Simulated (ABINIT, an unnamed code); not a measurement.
## Quasiparticle gap of GaP (P6_3mc) in ABINIT

Wanted: ground state, empty states, screening and self-energy for GaP (P6_3mc).

Program: ABINIT 10.8.3. Level of theory: LDA and many-body steps on it, plane waves. Results are calculated unless marked as measured.

### 1. The structure

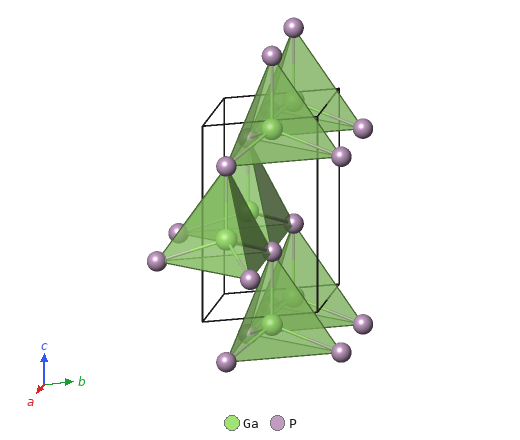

The starting structure, seen slightly off an axis (gallium green, phosphorus pink). 2×1×1 cells are drawn. Some periodic images of atoms are drawn too.

The cell and positions are those that the Materials Project relaxed with its own functionals (PBE, PBE+U or r2SCAN), kept fixed. This is not the form that GaP usually takes at ambient conditions.

### 2. Ground state

This step: ABINIT 10.8.3; DFT, LDA, plane waves, norm-conserving pseudopotentials.

The ground-state density comes first.

Input file run.abi:

```
acell 3*1.0 Angstrom
rprim 
  3.841718884622 -0.000000000005 0.000000000000
  -1.920859442307 3.327026148284 0.000000000000
  0.000000000000 0.000000000000 6.332932730000
ntypat 2
znucl 31 15
natom 4
typat 1 1 2 2
xred 
  0.666666666667 0.333333333333 0.500054490000
  0.333333333333 0.666666666667 0.000054490000
  0.666666666667 0.333333333333 0.873945510000
  0.333333333333 0.666666666667 0.373945510000
pp_dirpath "pseudos"
pseudos "Ga.upf, P.upf"
ecut 45
ngkpt 6 6 4
nshiftk 1
shiftk 0 0 0
kptopt 1
chksymbreak 0
nband 32
occopt 1
tolvrs 1e-10
nstep 60
prtwf 0
optforces 0
optstress 0
indata_prefix "in"
outdata_prefix "out"
tmpdata_prefix "tmp"
```

Launch:

```bash
OMP_NUM_THREADS=1 mpirun -n 8 abinit run.abi > log
```

Numbers of over 12 decimals in the logs are rounded to 6 here.

Output:

```text
.Version 10.8.3 of ABINIT. v10.8.2 released Aug 2026.

 Symmetries : space group P6_3 m c (#186); Bravais hP (primitive hexag.)
================================================================================
 Values of the parameters that define the memory need of the present run
     intxc =       0    ionmov =       0      iscf =       7    lmnmax =       6
     lnmax =       6     mgfft =      75  mpssoang =       3    mqgrid =    3614
     natom =       4  nloc_mem =       1    nspden =       1   nspinor =       1
    nsppol =       1      nsym =      12    n1xccc =    2501    ntypat =       2
    occopt =       1   xclevel =       1
-    mband =          32        mffmem =           1         mkmem =           3
       mpw =        7904          nfft =      151875          nkpt =          21
================================================================================
  Rough estimation (10% accuracy) of disk space for files :
================================================================================

--------------------------------------------------------------------------------
------------- Echo of variables that govern the present computation ------------
--------------------------------------------------------------------------------
 -outvars: echo values of preprocessed input variables --------
            acell      1.8897261259E+00  1.8897261259E+00  1.8897261259E+00 Bohr

      chksymbreak           0
             ecut      4.50000000E+01 Hartree
-          fftalg         312

              ixc       -1012
              kpt      0.00000000E+00  0.00000000E+00  0.00000000E+00
                       1.66666667E-01  0.00000000E+00  0.00000000E+00
                       3.33333333E-01  0.00000000E+00  0.00000000E+00
                       5.00000000E-01  0.00000000E+00  0.00000000E+00
                       1.66666667E-01  1.66666667E-01  0.00000000E+00
                       3.33333333E-01  1.66666667E-01  0.00000000E+00
                       3.33333333E-01  3.33333333E-01  0.00000000E+00
                       0.00000000E+00  0.00000000E+00  2.50000000E-01
                       1.66666667E-01  0.00000000E+00  2.50000000E-01
   [... 10 further rows ...]
                       3.33333333E-01  1.66666667E-01  5.00000000E-01
                       3.33333333E-01  3.33333333E-01  5.00000000E-01
         kptrlatt        6    0    0      0    6    0      0    0    4
          kptrlen      4.35587793E+01
P           mkmem           3
            natom           4
            nband          32
            ngfft          45      45      75
             nkpt          21
            nstep          60
             nsym          12
           ntypat           2
              occ      2.000000  2.000000  2.000000  2.000000  2.000000  2.000000
                       2.000000  2.000000  2.000000  2.000000  2.000000  2.000000
                       2.000000  2.000000  2.000000  2.000000  2.000000  2.000000
                       2.000000  2.000000  2.000000  2.000000  2.000000  2.000000
                       2.000000  2.000000  0.000000  0.000000  0.000000  0.000000
                       0.000000  0.000000
        optforces           0
        optstress           0
            prtwf           0
            rprim      3.8417188846E+00 -5.0000000000E-12  0.0000000000E+00
[...]
spgroup         186

           tolvrs      1.00000000E-10

             xred      6.6666666667E-01  3.3333333333E-01  5.0005449000E-01
[...]
znucl       31.00000   15.00000

================================================================================

 chkinp: Checking input parameters for consistency.

================================================================================
== DATASET  1 ==================================================================
-   mpi_nproc: 8, omp_nthreads: 1 (-1 if OMP is not activated)

--- !DatasetInfo
iteration_state: {dtset: 1, }
dimensions: {natom: 4, nkpt: 21, mband: 32, nsppol: 1, nspinor: 1, nspden: 1, mpw: 7904, }
cutoff_energies: {ecut:  45.0, pawecutdg:  -1.0, }
electrons: {nelect:   5.20000000E+01, charge:   0.00000000E+00, occopt:   1.00000000E+00, tsmear:   1.00000000E-02, }

 Real(R)+Recip(G) space primitive vectors, cartesian coordinates (Bohr,Bohr^-1):
 R(1)=  7.2597965  0.0000000  0.0000000  G(1)=  0.1377449  0.0795271  0.0000000
 R(2)= -3.6298983  6.2871682  0.0000000  G(2)=  0.0000000  0.1590541  0.0000000
 R(3)=  0.0000000  0.0000000 11.9675084  G(3)=  0.0000000  0.0000000  0.0835596
 Unit cell volume ucvol=  5.4623972E+02 bohr^3
 Angles (23,13,12)=  9.00000000E+01  9.00000000E+01  1.20000000E+02 degrees

 getcut: wavevector=  0.0000  0.0000  0.0000  ngfft=  45  45  75
         ecut(hartree)=     45.000   => boxcut(ratio)=   2.00704

--- Pseudopotential description ------------------------------------------------
- Ga Generated using ONCVPSP code by D. R. Hamann
- 31.00000  21.00000  180309                  znucl, zion, pspdat
12 -1012 2 -1 1858                            pspcod,pspxc,lmax,lloc,mmax
     nproj     2     2     2
  pspatm : epsatm=   21.89818218
         --- l  ekb(1:nproj) -->
[...]
pspatm: atomic psp has been read  and splines computed

- P Generated using ONCVPSP code by D. R. Hamann
- 15.00000   5.00000  180309                  znucl, zion, pspdat
12 -1012 2 -1 1298                            pspcod,pspxc,lmax,lloc,mmax
     nproj     2     2     2
  pspatm : epsatm=    7.03163270
         --- l  ekb(1:nproj) -->
[...]
pspatm: atomic psp has been read  and splines computed

   3.00870075E+03                                ecore*ucvol(ha*bohr**3)
--------------------------------------------------------------------------------

_setup2: Arith. and geom. avg. npw (full set) are    7874.757    7874.740

================================================================================

--- !BeginCycle
iteration_state: {dtset: 1, }
solver: {iscf: 7, nstep: 60, nline: 4, wfoptalg: 0, }
tolerances: {tolvrs: 1.00E-10, }

     iter   Etot(hartree)      deltaE(h)  residm     vres2
 ETOT  1  -501.29421013570    -5.013E+02 6.748E-01 1.281E+04
 ETOT  2  -505.56820962646    -4.274E+00 7.053E-02 2.477E+04
 ETOT  3  -509.25864569667    -3.690E+00 4.627E-02 3.664E+03
 ETOT  4  -509.58907153289    -3.304E-01 5.324E-02 1.650E+03
 ETOT  5  -509.80010831661    -2.110E-01 3.236E-03 3.095E+02
 ETOT  6  -509.80900942393    -8.901E-03 2.726E-03 2.330E+02
 ETOT  7  -509.84702490512    -3.802E-02 1.072E-03 2.797E+00
 ETOT  8  -509.84757868970    -5.538E-04 1.080E-03 1.920E-01
 ETOT  9  -509.84761038090    -3.169E-05 3.166E-04 9.978E-05
 ETOT 10  -509.84761040692    -2.602E-08 3.925E-04 2.389E-05
 ETOT 11  -509.84761041660    -9.682E-09 1.190E-04 8.848E-07
 ETOT 12  -509.84761041673    -1.320E-10 1.476E-04 5.358E-08
 ETOT 13  -509.84761041677    -3.956E-11 4.111E-05 7.605E-10
 ETOT 14  -509.84761041675     2.518E-11 4.054E-05 3.446E-11

 At SCF step   14       vres2   =  3.45E-11 < tolvrs=  1.00E-10 =>converged.

--- !ResultsGS
iteration_state: {dtset: 1, }
comment   : Summary of ground state results
lattice_vectors:
- [  7.2597965,  -0.0000000,   0.0000000, ]
- [ -3.6298983,   6.2871682,   0.0000000, ]
- [  0.0000000,   0.0000000,  11.9675084, ]
lattice_lengths: [   7.25980,    7.25980,   11.96751, ]
lattice_angles: [ 90.000,  90.000, 120.000, ] # degrees, (23, 13, 12)
lattice_volume:   5.4623972E+02
convergence: {deltae:  2.518E-11, res2:  3.446E-11, residm:  4.054E-05, diffor:  0.000E+00, }
etotal    :  -5.09847610E+02
entropy   :   0.00000000E+00
fermie    :   1.90282554E-01
cartesian_stress_tensor: null
pressure_GPa: null
xred      :
- [  6.6667E-01,   3.3333E-01,   5.0005E-01, Ga]
- [  3.3333E-01,   6.6667E-01,   5.4490E-05, Ga]
- [  6.6667E-01,   3.3333E-01,   8.7395E-01,  P]
- [  3.3333E-01,   6.6667E-01,   3.7395E-01,  P]
cartesian_forces: null
force_length_stats: {min: null, max: null, mean: null, }

 Integrated electronic density in atomic spheres:
 ------------------------------------------------
 Atom  Sphere_radius  Integrated_density
[...]
4        2.00000          2.78645267
================================================================================

 ----iterations are completed or convergence reached----

 Mean square residual over all n,k,spin=   11.272E-08; max=  40.541E-06
 reduced coordinates (array xred) for    4 atoms
       0.666666666667      0.333333333333      0.500054490000
       0.333333333333      0.666666666667      0.000054490000
       0.666666666667      0.333333333333      0.873945510000
       0.333333333333      0.666666666667      0.373945510000
 rms dE/dt=  0.0000E+00; max dE/dt=  0.0000E+00; dE/dt below (all hartree)
    1       0.000000000000      0.000000000000      0.000000000000
    2       0.000000000000      0.000000000000      0.000000000000
    3       0.000000000000      0.000000000000      0.000000000000
    4       0.000000000000      0.000000000000      0.000000000000

 cartesian coordinates (angstrom) at end:
    1      1.920859     1.109009     3.166811
    2      2.67e-12     2.218017     0.000345082
    3      1.920859     1.109009     5.534638
    4      2.67e-12     2.218017     2.368172
 length scales=  1.889726125908  1.889726125908  1.889726125908 bohr
              =  1.000000000000  1.000000000000  1.000000000000 angstroms
 prteigrs : about to open file out_EIG
 Fermi (or HOMO) energy (hartree) =   0.19028   Average Vxc (hartree)=  -0.37344
 Eigenvalues (hartree) for nkpt=  21  k points:
 kpt#   1, nband= 32, wtk=  0.00694, kpt=  0.0000  0.0000  0.0000 (reduced coord)
  -5.06017   -5.06017   -3.26492   -3.26488   -3.26479   -3.26479   -3.26477   -3.26477
  -0.35645   -0.35352   -0.35338   -0.35338   -0.35287   -0.35287   -0.35042   -0.35042
  -0.34976   -0.34976   -0.27408   -0.19806   -0.06094    0.14412    0.14412    0.18338
   0.19028    0.19028    0.23396    0.24928    0.32060    0.32060    0.33439    0.39004
 prteigrs : prtvol=0 or 1, do not print more k-points.

--- !EnergyTerms
iteration_state     : {dtset: 1, }
comment             : Components of total free energy in Hartree
kinetic             :  2.45123001443487E+02
hartree             :  2.32353667392515E+02
xc                  : -5.46010186013997E+01
Ewald energy        : -2.23644656091344E+02
psp_core            :  5.50802268582141E+00
local_psp           : -5.98205716982539E+02
non_local_psp       : -1.16380910263286E+02
total_energy        : -5.09847610416746E+02
total_energy_eV     : -1.38736602536405E+04
band_energy         : -6.65046193217248E+01

== END DATASET(S) ==============================================================
================================================================================

 -outvars: echo values of variables after computation  --------
           etotal     -5.0984761042E+02
            nband          32
             nkpt          21
          spgroup         186
 [... the other variables as echoed above ...]

 Calculation completed.
```

Elapsed: 88 s, on 8 MPI ranks of Arm Neoverse N1, shared host; peak memory 0.81 GiB; 12 min of CPU time.

This step gave:

* total energy: -13873.6603 eV
* gap: 1.189 eV
* k of the valence top: 0, 0, 0
* k of the conduction bottom: 0, 0, 0
* least direct gap: 1.189 eV

The gap is direct, at Γ.

(Continued in part 2 of 3.)

[Paths, hosts, dates, memory and timing lines, banners, echoed tables and standing remarks are left out of the program output.]

[Logs are printed without paths, hosts, clocks, repeated set-up lines and the standing remarks that a program may print on its own settings, such as how far it seeks lower states.]

[Runs of the session that timed out or met a known fault of the program may be left out.]

[Hosts, paths, dates, database ids (printed as entryN), source tags and the programs' standing remarks are cut or masked in the printed files.]

[G0W0 gaps are taken among the corrected bands and points alone; a level outside them can change the order at an edge.]

[Where the unnamed code stands beside ABINIT at settings called matched, ABINIT's density can come from a denser mesh and the files from another edition; pairs whose starting gaps differed by over 0.03 eV were left out, so agreement reads better than it is.]
